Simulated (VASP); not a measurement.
# Lattice of TePd across functionals and dispersion corrections, part 2 of 4

Which functional gives the lattice of TePd as experiment finds it, and is a dearer one worth its cost? The start is a cell from a database of measured crystal structures.

VASP 6.6.1, plane waves and PAW; the level of theory is named at each step.

Still holding for the runs below: The k-mesh is coarse for a metal.

So far. Step 2 (Relaxation with LDA, k-mesh 5×5×4): It ends with forces that vanish by symmetry and a pressure of -0.02 GPa. The volume lies -2.8 % from that of the database's start, which holds the thermal and zero-point expansion of its experiment. The conventional cell has a = 4.132 and c = 5.566 Å.

## (3) Relaxation with PBEsol, k-mesh 5×5×4

This step: PBEsol; plane waves and PAW (Te, Pd) (VASP 6.6.1).

PBEsol restores the gradient expansion of exchange and is tuned for the cells of solids.

The input, INCAR:

```
SYSTEM = TePd
PREC = Accurate
ENCUT = 520
EDIFF = 1E-06
NELM = 100
ISMEAR = -1
SIGMA = 0.05
LREAL = .FALSE.
ALGO = Normal
GGA = PS
NBANDS = 22
LASPH = .TRUE.
LORBIT = 11
LWAVE = .FALSE.
LCHARG = .FALSE.
KPAR = 4
IBRION = 2
NSW = 60
ISIF = 3
EDIFFG = -0.01
```

The input, POSCAR:

```
TePd
1.0
    4.1521000000      0.0000000000      0.0000000000
   -2.0760500000      3.5958240791      0.0000000000
    0.0000000000      0.0000000000      5.6719000000
Te Pd
2 2
Direct
    0.3333333333      0.6666666667      0.2500000000
    0.6666666667      0.3333333333      0.7500000000
    0.0000000000      0.0000000000      0.0000000000
    0.0000000000      0.0000000000      0.5000000000
```

The input, KPOINTS:

```
Automatic mesh
0
Gamma
5 5 4
0 0 0
```

Potentials, in the order of the species: Te and Pd (PBE family, release 64).

Launch:

```
$ mpirun -np 4 vasp_std
```

The program printed:

```text
[banner, memory and clock lines left out]
running    4 mpi-ranks, on    1 nodes
 distrk:  each k-point on    1 cores,    4 groups
 distr:  one band on    1 cores,    1 groups

 POSCAR found type information on POSCAR TePd
 POSCAR found :  2 types and       4 ions
 [... a notice as in an earlier step ...]

 LDA part: xc-table for (Slater+PW92), standard interpolation
 POSCAR, INCAR and KPOINTS ok, starting setup
 FFT: planning ... GRIDC
 FFT: planning ... GRID_SOFT
 FFT: planning ... GRID
 WAVECAR not read
 entering main loop
       N       E                     dE             d eps       ncg     rms          rms(c)
DAV:   1     0.173239167061E+03    0.17324E+03   -0.14101E+04   660   0.129E+03
DAV:   2    -0.132298775543E+02   -0.18647E+03   -0.17514E+03   744   0.259E+02
DAV:   3    -0.206983487620E+02   -0.74685E+01   -0.72344E+01   812   0.511E+01
DAV:   4    -0.208107650024E+02   -0.11242E+00   -0.11236E+00   772   0.667E+00
DAV:   5    -0.208131646080E+02   -0.23996E-02   -0.23995E-02   792   0.954E-01    0.152E+01
DAV:   6    -0.205776244820E+02    0.23554E+00   -0.74738E-01   726   0.815E+00    0.884E+00
DAV:   7    -0.205288890427E+02    0.48735E-01   -0.26891E-01   708   0.509E+00    0.270E+00
DAV:   8    -0.204949732776E+02    0.33916E-01   -0.13709E-01   714   0.369E+00    0.986E-01
DAV:   9    -0.204952069469E+02   -0.23367E-03   -0.47182E-03   732   0.412E-01    0.735E-01
DAV:  10    -0.204946884337E+02    0.51851E-03   -0.45429E-03   702   0.522E-01    0.195E-01
DAV:  11    -0.204944572938E+02    0.23114E-03   -0.35368E-04   774   0.197E-01    0.149E-01
DAV:  12    -0.204944335837E+02    0.23710E-04   -0.85716E-05   714   0.608E-02    0.469E-02
DAV:  13    -0.204944292214E+02    0.43623E-05   -0.81627E-06   750   0.224E-02    0.117E-02
DAV:  14    -0.204944283136E+02    0.90785E-06   -0.21631E-06   456   0.136E-02
   1 F= -.20494428E+02 E0= -.20486310E+02  d E =-.204944E+02
 curvature:   0.00 expect dE= 0.000E+00 dE for cont linesearch  0.000E+00
 trial: gam= 0.00000 g(F)=  0.811E-47 g(S)=  0.153E-01 ort = 0.000E+00 (trialstep = 0.100E+01)
 search vector abs. value=  0.153E-01
 bond charge predicted
       N       E                     dE             d eps       ncg     rms          rms(c)
DAV:   1    -0.206488603108E+02   -0.15443E+00   -0.26581E+00   690   0.141E+01    0.281E+00
DAV:   2    -0.205248999730E+02    0.12396E+00   -0.74169E-01   708   0.869E+00    0.115E+00
DAV:   3    -0.204984156100E+02    0.26484E-01   -0.59310E-02   708   0.271E+00    0.558E-01
DAV:   4    -0.204951887972E+02    0.32268E-02   -0.99868E-03   714   0.457E-01    0.208E-01
DAV:   5    -0.204944635232E+02    0.72527E-03   -0.24406E-03   740   0.343E-01    0.195E-01
DAV:   6    -0.204945421375E+02   -0.78614E-04   -0.33902E-04   742   0.144E-01    0.103E-01
DAV:   7    -0.204945070781E+02    0.35059E-04   -0.55757E-05   696   0.760E-02    0.816E-02
DAV:   8    -0.204945058793E+02    0.11988E-05   -0.10790E-05   714   0.167E-02    0.120E-02
DAV:   9    -0.204945057150E+02    0.16435E-06   -0.44146E-07   348   0.646E-03
   2 F= -.20494506E+02 E0= -.20486909E+02  d E =-.774014E-04
[...]
3 F= -.20498312E+02 E0= -.20490463E+02  d E =-.388378E-02
[...]
4 F= -.20499075E+02 E0= -.20491183E+02  d E =-.763238E-03
 trial-energy change:   -0.000763  1 .order   -0.000775   -0.001088   -0.000461
 step:   1.7387(harm=  1.5632)  dis= 0.00000  next Energy=   -20.499281 (dE=-0.968E-03)
 bond charge predicted
       N       E                     dE             d eps       ncg     rms          rms(c)
DAV:   1    -0.205008023867E+02   -0.17268E-02   -0.85408E-02   684   0.193E+00    0.220E-01
DAV:   2    -0.204996020765E+02    0.12003E-02   -0.21372E-03   696   0.457E-01    0.117E-01
DAV:   3    -0.204992952697E+02    0.30681E-03   -0.50165E-04   720   0.209E-01    0.594E-02
DAV:   4    -0.204992073779E+02    0.87892E-04   -0.15397E-04   714   0.948E-02    0.205E-02
DAV:   5    -0.204992073667E+02    0.11213E-07   -0.12493E-05   742   0.239E-02    0.134E-02
DAV:   6    -0.204992071280E+02    0.23873E-06   -0.96469E-07   342   0.708E-03
   5 F= -.20499207E+02 E0= -.20491267E+02  d E =-.895030E-03
 curvature:  -0.79 expect dE=-0.155E-04 dE for cont linesearch -0.154E-04
 trial: gam= 0.00000 g(F)=  0.259E-47 g(S)=  0.196E-04 ort =-0.160E-03 (trialstep = 0.107E+01)
 search vector abs. value=  0.196E-04
 reached required accuracy - stopping structural energy minimisation
```

It took 39 s on 4 MPI ranks of AMD EPYC 7R43, shared host; peak memory 0.72 GiB; 2.5 min of CPU time.

OUTCAR, selected parts (step 3):

```text
 Found     15 irreducible k-points:

   NELECT =      32.0000    total number of electrons

 E-fermi :   9.2507

 k-point     1 :       0.0000    0.0000    0.0000
  band No.  band energies     occupation
    ...
     11       7.0662      2.00000
     12       7.0662      2.00000
     13       8.0965      2.00000
     14       8.0965      2.00000
     15       9.0337      1.97427
     16       9.7639      0.00007
     17      11.0132      0.00000
     18      11.0132      0.00000
     19      11.4423      0.00000
     20      12.5693      0.00000
    ...

 k-point     2 :       0.2000   -0.0000    0.0000
  band No.  band energies     occupation
    ...
     11       6.8549      2.00000
     12       7.0067      2.00000
     13       7.0677      2.00000
     14       7.6598      2.00000
     15       8.7417      1.99992
     16       9.4022      0.09229
     17      10.1597      0.00000
     18      10.9775      0.00000
     19      12.7691      0.00000
     20      14.1318      0.00000
    ...

  Total       -0.0167116     -0.0167116      0.0326125      0.0000000      0.0000000      0.0000000
  in kB       -0.3194440     -0.3194440      0.6233908      0.0000000      0.0000000      0.0000000
  external PRESSURE =      -0.0051657 kB  Pullay stress =       0.0000000 kB

  energy-cutoff  :      520.00
  volume of cell :       83.82
      direct lattice vectors                 reciprocal lattice vectors
     4.153622150 -0.000000000 -0.000000000     0.240753724  0.138999227 -0.000000000
    -2.076811075  3.597142300  0.000000000     0.000000000  0.277998455 -0.000000000
     0.000000000  0.000000000  5.609829560    -0.000000000 -0.000000000  0.178258535

 POSITION                                       TOTAL-FORCE (eV/Angst)
 -----------------------------------------------------------------------------------
     -0.00000      2.39809      1.40246        -0.000000      0.000000      0.000000
      2.07681      1.19905      4.20737         0.000000     -0.000000      0.000000
     -2.07681      3.59714      0.00000        -0.000000      0.000000      0.000000
     -2.07681      3.59714      2.80491        -0.000000     -0.000000      0.000000
 -----------------------------------------------------------------------------------
    total drift:                               -0.000000      0.000000     -0.000000

  FREE ENERGIE OF THE ION-ELECTRON SYSTEM (eV)
  ---------------------------------------------------
  free  energy   TOTEN  =       -20.4992071280 eV

  energy  without entropy=      -20.4833266801  energy(sigma->0) =      -20.49126690

 total charge
# of ion       s       p       d       tot
------------------------------------------
    1        1.394   1.831   0.081   3.306
    2        1.394   1.831   0.081   3.306
    3        0.431   0.479   8.612   9.522
    4        0.431   0.479   8.612   9.522
--------------------------------------------------
tot          3.650   4.621  17.385  25.656

[... 9 parts as in an earlier step ...]

[... 5 further parts left out ...]
```

The PAW data sets were made with PBE, which is usual practice but a small mismatch for other functionals.

The steps of the relaxation:

| step | energy less that of the first step (eV) | largest force (eV/Å) | pressure (GPa) | volume (Å³) |
| --- | --- | --- | --- | --- |
| 1 | 0.0000 | 0.0000 | -1.15 | 84.68 |
| 2 | -0.0001 | 0.0000 | 1.43 | 82.83 |
| 3 | -0.0039 | 0.0000 | 0.13 | 83.74 |
| 4 | -0.0046 | 0.0000 | 0.06 | 83.78 |
| 5 | -0.0048 | 0.0000 | 0.00 | 83.82 |

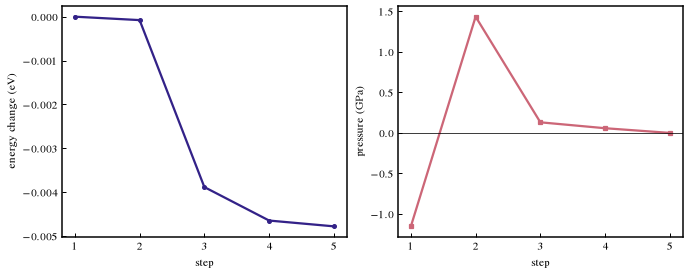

Energy and pressure along the relaxation.

| conventional cell, symmetrised | before | after | change |
| --- | --- | --- | --- |
| a (Å) | 4.152 | 4.154 | +0.0 % |
| b (Å) | 4.152 | 4.154 | +0.0 % |
| c (Å) | 5.672 | 5.610 | -1.1 % |
| volume (Å³/atom) | 21.17 | 20.95 | -1.0 % |

Final coordinates:

```cif
data_structure
_symmetry_space_group_name_H-M 'P 1'
_symmetry_Int_Tables_number 1
_cell_length_a 4.1536
_cell_length_b 4.1536
_cell_length_c 5.6098
_cell_angle_alpha 90.000
_cell_angle_beta 90.000
_cell_angle_gamma 120.000
_cell_volume 83.82
loop_
_atom_site_label
_atom_site_type_symbol
_atom_site_fract_x
_atom_site_fract_y
_atom_site_fract_z
_atom_site_occupancy
Te1 Te 0.33333 0.66667 0.25000 1
Te2 Te 0.66667 0.33333 0.75000 1
Pd3 Pd 0.00000 0.00000 0.00000 1
Pd4 Pd 0.00000 0.00000 0.50000 1
```

Numbers from this step:

- free energy (TOTEN): -20.50 eV
- energy at zero smearing: -20.49 eV
- Fermi energy: 9.251 eV
- pressure: -5.17e-4 GPa
- SCF cycles over all ionic steps: 43

It ends at 20.95 Å³/atom, -1.0 % from the start, with 0.00 GPa left. The conventional cell has a = 4.154 and c = 5.610 Å.

## (4) Relaxation with r2SCAN, k-mesh 5×5×4

This step: r2SCAN; plane waves and PAW (Te, Pd) (VASP 6.6.1).

r2SCAN adds the kinetic-energy density, costs more than a GGA and is run with LASPH.

INCAR: that of step 3 with these lines changed.

```diff
@@ -9,5 +9,5 @@
 ALGO = Normal
-GGA = PS
+METAGGA = R2SCAN
+LASPH = .TRUE.
 NBANDS = 22
-LASPH = .TRUE.
 LORBIT = 11
```

POSCAR is that of step 3.

KPOINTS is that of step 3.

Launch:

```
$ mpirun -np 4 vasp_std
```

The program printed:

```text
[banner, memory and clock lines left out]
running    4 mpi-ranks, on    1 nodes
[...]
[... a notice as in an earlier step ...]

 LDA part: xc-table for (None), standard interpolation
 POSCAR, INCAR and KPOINTS ok, starting setup
[...]
entering main loop
       N       E                     dE             d eps       ncg     rms          rms(c)
DAV:   1     0.950045009803E+02    0.95005E+02   -0.14553E+04   660   0.134E+03
DAV:   2    -0.981760673926E+02   -0.19318E+03   -0.18160E+03   744   0.267E+02
DAV:   3    -0.105800502065E+03   -0.76244E+01   -0.73780E+01   812   0.526E+01
DAV:   4    -0.105912668435E+03   -0.11217E+00   -0.11210E+00   752   0.679E+00
[...]
DAV:  12    -0.981482137683E+02    0.14513E-03   -0.42949E-04   714   0.225E-01    0.195E-02
DAV:  13    -0.981482199080E+02   -0.61397E-05   -0.30743E-05   732   0.346E-02    0.281E-02
DAV:  14    -0.981482204446E+02   -0.53653E-06   -0.64174E-07   420   0.518E-03
   1 F= -.98148220E+02 E0= -.98141706E+02  d E =-.981482E+02
[... from here on, the cycles between the ionic steps are left out ...]
   2 F= -.98145258E+02 E0= -.98137450E+02  d E =0.296204E-02
   3 F= -.98165258E+02 E0= -.98158161E+02  d E =-.170375E-01
   4 F= -.98165253E+02 E0= -.98158168E+02  d E =-.170330E-01
   5 F= -.98165428E+02 E0= -.98158346E+02  d E =-.174484E-03
   6 F= -.98165493E+02 E0= -.98158416E+02  d E =-.239448E-03
[...]
reached required accuracy - stopping structural energy minimisation
```

It took 2.6 min on 4 MPI ranks; peak memory 0.8 GiB; 10 min of CPU time.

OUTCAR, selected parts (step 4):

```text
  Total        0.0262322      0.0262322      0.0237252     -0.0000000      0.0000000      0.0000000
  in kB        0.4846329      0.4846329      0.4383174     -0.0000000      0.0000000      0.0000000
  external PRESSURE =       0.4691944 kB  Pullay stress =       0.0000000 kB

 POSITION                                       TOTAL-FORCE (eV/Angst)
 -----------------------------------------------------------------------------------
     -0.00000      2.41225      1.43409         0.000000     -0.000000      0.000000
      2.08907      1.20612      4.30227        -0.000000      0.000000      0.000000
     -0.00000      0.00000     -0.00000         0.000000     -0.000000      0.000000
      0.00000     -0.00000      2.86818        -0.000000     -0.000000      0.000000
 -----------------------------------------------------------------------------------
    total drift:                               -0.000000      0.000000     -0.000000

  FREE ENERGIE OF THE ION-ELECTRON SYSTEM (eV)
  ---------------------------------------------------
  free  energy   TOTEN  =       -98.1654929101 eV

  energy  without entropy=      -98.1513384138  energy(sigma->0) =      -98.15841566

[... 2 parts as in an earlier step ...]

[... 2 further parts left out ...]
[key lines of the parts left out:]
E-fermi :   8.7945
```

The steps of the relaxation:

| step | energy less that of the first step (eV) | largest force (eV/Å) | pressure (GPa) | volume (Å³) |
| --- | --- | --- | --- | --- |
| 1 | 0.0000 | 0.0000 | 2.69 | 84.68 |
| 2 | 0.0030 | 0.0000 | -2.63 | 89.12 |
| 3 | -0.0170 | 0.0000 | -0.02 | 86.76 |
| 4 | -0.0170 | 0.0000 | 0.01 | 86.72 |
| 5 | -0.0172 | 0.0000 | 0.04 | 86.72 |
| 6 | -0.0173 | 0.0000 | 0.05 | 86.72 |

| conventional cell, symmetrised | before | after | change |
| --- | --- | --- | --- |
| a (Å) | 4.152 | 4.178 | +0.6 % |
| b (Å) | 4.152 | 4.178 | +0.6 % |
| c (Å) | 5.672 | 5.736 | +1.1 % |
| volume (Å³/atom) | 21.17 | 21.68 | +2.4 % |

The relaxed structure:

```xyz
4
Lattice="4.1781 0.0000 0.0000 -2.0891 3.6184 0.0000 0.0000 0.0000 5.7364" Properties=species:S:1:pos:R:3 pbc="T T T"
Te    0.0000    2.4122    1.4341
Te    2.0891    1.2061    4.3023
Pd    0.0000    0.0000    0.0000
Pd    0.0000    0.0000    2.8682
```

It ends at 21.68 Å³/atom, +2.4 % from the start, with 0.05 GPa left. The conventional cell has a = 4.178 and c = 5.736 Å.

## (5) Relaxation with r2SCAN + rVV10, k-mesh 5×5×4

This step: r2SCAN with rVV10; plane waves and PAW (Te, Pd) (VASP 6.6.1).

LUSE_VDW switches on a nonlocal correlation term for dispersion.

INCAR: that of step 4 with these lines changed.

```diff
@@ -10,2 +10,6 @@
 METAGGA = R2SCAN
+LUSE_VDW = .TRUE.
+IVDW_NL = 2
+BPARAM = 11.95
+CPARAM = 0.0093
 LASPH = .TRUE.
```

POSCAR is that of step 4.

KPOINTS is that of step 4.

Launch:

```
$ mpirun -np 4 vasp_std
```

The program printed:

```text
[banner, memory and clock lines left out]
running    4 mpi-ranks, on    1 nodes
[...]
|                                                                             |
|               ----> ADVICE to this user running VASP <----                  |
|                                                                             |
|     You have switched on vdW-DFT.                                           |
|     This routine was written and supplied by Jiri Klimes. We recommend      |
|     that you carefully read and cite the following publications:            |
|       J. Klimes, D.R. Bowler, A. Michelides                                 |
|          J. Phys.: Cond Matt. 22 022201 (2010)                              |
|       J. Klimes, D.R. Bowler, A. Michelides                                 |
|          Phys. Rev. B. 83, 195131 (2011)                                    |
|     and references therein.                                                 |
|                                                                             |

[...]
DAV:  13    -0.972931450349E+02   -0.50768E-05   -0.26034E-05   732   0.331E-02    0.254E-02
Total rVV10 correction in eV:      0.8539578    46.6563836
Total rVV10 correction in eV:      0.8539578    46.6563836
Total rVV10 correction in eV:      0.8539578    46.6563836
Total rVV10 correction in eV:      0.8539578    46.6563836
DAV:  14    -0.972931454373E+02   -0.40235E-06   -0.49850E-07   420   0.461E-03
Total rVV10 correction in eV:      0.8539692    46.6563836
Total rVV10 correction in eV:      0.8539692    46.6563836
Total rVV10 correction in eV:      0.8539692    46.6563836
Total rVV10 correction in eV:      0.8539692    46.6563836
Total rVV10 correction in eV:      0.8539796    46.6563836
Total rVV10 correction in eV:      0.8539796    46.6563836
Total rVV10 correction in eV:      0.8539796    46.6563836
Total rVV10 correction in eV:      0.8539796    46.6563836
   1 F= -.97293145E+02 E0= -.97286594E+02  d E =-.972931E+02
[... from here on, the cycles between the ionic steps are left out ...]
   2 F= -.97291495E+02 E0= -.97284238E+02  d E =0.165001E-02
   3 F= -.97298622E+02 E0= -.97291755E+02  d E =-.547663E-02
   4 F= -.97298705E+02 E0= -.97291841E+02  d E =-.834146E-04
   5 F= -.97298735E+02 E0= -.97291874E+02  d E =-.113133E-03
[...]
reached required accuracy - stopping structural energy minimisation
```

Elapsed: 5.5 min, on 4 MPI ranks; peak memory 1.4 GiB.

OUTCAR, selected parts (step 5):

```text
  Total        0.0053294      0.0053294      0.0022119      0.0000000     -0.0000000      0.0000000
  in kB        0.0994753      0.0994753      0.0412864      0.0000000     -0.0000000      0.0000000
  external PRESSURE =       0.0800790 kB  Pullay stress =       0.0000000 kB

 POSITION                                       TOTAL-FORCE (eV/Angst)
 -----------------------------------------------------------------------------------
     -0.00000      2.40520      1.42777         0.000000      0.000000      0.000000
      2.08297      1.20260      4.28332        -0.000000     -0.000000      0.000000
     -0.00000      0.00000      5.71109         0.000000      0.000000      0.000000
      4.16593      0.00000      2.85554         0.000000      0.000000      0.000000
 -----------------------------------------------------------------------------------
    total drift:                               -0.000000      0.000000     -0.000000

  FREE ENERGIE OF THE ION-ELECTRON SYSTEM (eV)
  ---------------------------------------------------
  free  energy   TOTEN  =       -97.2987351960 eV

  energy  without entropy=      -97.2850131868  energy(sigma->0) =      -97.29187419

[... 2 parts as in an earlier step ...]

[... 2 further parts left out ...]
[key lines of the parts left out:]
E-fermi :   8.9476
```

The steps of the relaxation:

| step | energy less that of the first step (eV) | largest force (eV/Å) | pressure (GPa) | volume (Å³) |
| --- | --- | --- | --- | --- |
| 1 | 0.0000 | 0.0000 | 1.53 | 84.68 |
| 2 | 0.0016 | 0.0000 | -1.66 | 87.19 |
| 3 | -0.0055 | 0.0000 | -0.01 | 85.84 |
| 4 | -0.0056 | 0.0000 | 0.00 | 85.84 |
| 5 | -0.0056 | 0.0000 | 0.01 | 85.84 |

| conventional cell, symmetrised | before | after | change |
| --- | --- | --- | --- |
| a (Å) | 4.152 | 4.166 | +0.3 % |
| b (Å) | 4.152 | 4.166 | +0.3 % |
| c (Å) | 5.672 | 5.711 | +0.7 % |
| volume (Å³/atom) | 21.17 | 21.46 | +1.4 % |

Final coordinates:

```cif
data_structure
_symmetry_space_group_name_H-M 'P 1'
_symmetry_Int_Tables_number 1
_cell_length_a 4.1659
_cell_length_b 4.1659
_cell_length_c 5.7111
_cell_angle_alpha 90.000
_cell_angle_beta 90.000
_cell_angle_gamma 120.000
_cell_volume 85.84
loop_
_atom_site_label
_atom_site_type_symbol
_atom_site_fract_x
_atom_site_fract_y
_atom_site_fract_z
_atom_site_occupancy
Te1 Te 0.33333 0.66667 0.25000 1
Te2 Te 0.66667 0.33333 0.75000 1
Pd3 Pd 0.00000 0.00000 0.00000 1
Pd4 Pd 0.00000 0.00000 0.50000 1
```

It ends at 21.46 Å³/atom, +1.4 % from the start, with 0.01 GPa left. The conventional cell has a = 4.166 and c = 5.711 Å. Against plain r2SCAN, the dispersion term moves a by -0.3 % and c by -0.4 %.

(Continued in part 3 of 4.)

[Lines on the potential files, build, host, timing and source positions are cut from VASP's logs without a mark.]

[Logs are printed without paths, hosts, clocks, repeated set-up lines and the standing remarks that a program may print on its own settings, such as how far it seeks lower states.]

[Hosts, paths, dates, database ids (printed as entryN), source tags and the programs' standing remarks are cut or masked in the printed files.]

[A measured line is paired with the nearest computed mode of its activity, which favours agreement.]

[In band tables of VASP the shares of atoms and orbitals are scaled to a sum of 1 inside the atoms' spheres.]
